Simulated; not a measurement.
# Structure: P monolayer

P monolayer; a = 3.273 Å and b = 4.354 Å in the plane. Cell and atoms were relaxed with LDA.

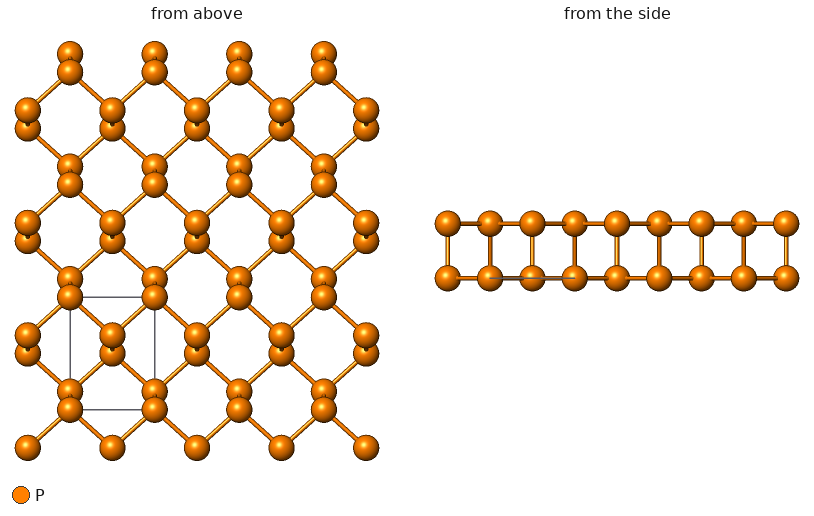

The atoms lie in two planes 2.11 Å apart, so the sheet is buckled. Around each P lie three P, 2.20–2.23 Å away.

Run time: 13 s on 4 threads of Arm Neoverse V1, shared host (cell relaxation, LDA, P, 4 atoms, k-mesh 10×8×1, cutoff 420 eV).
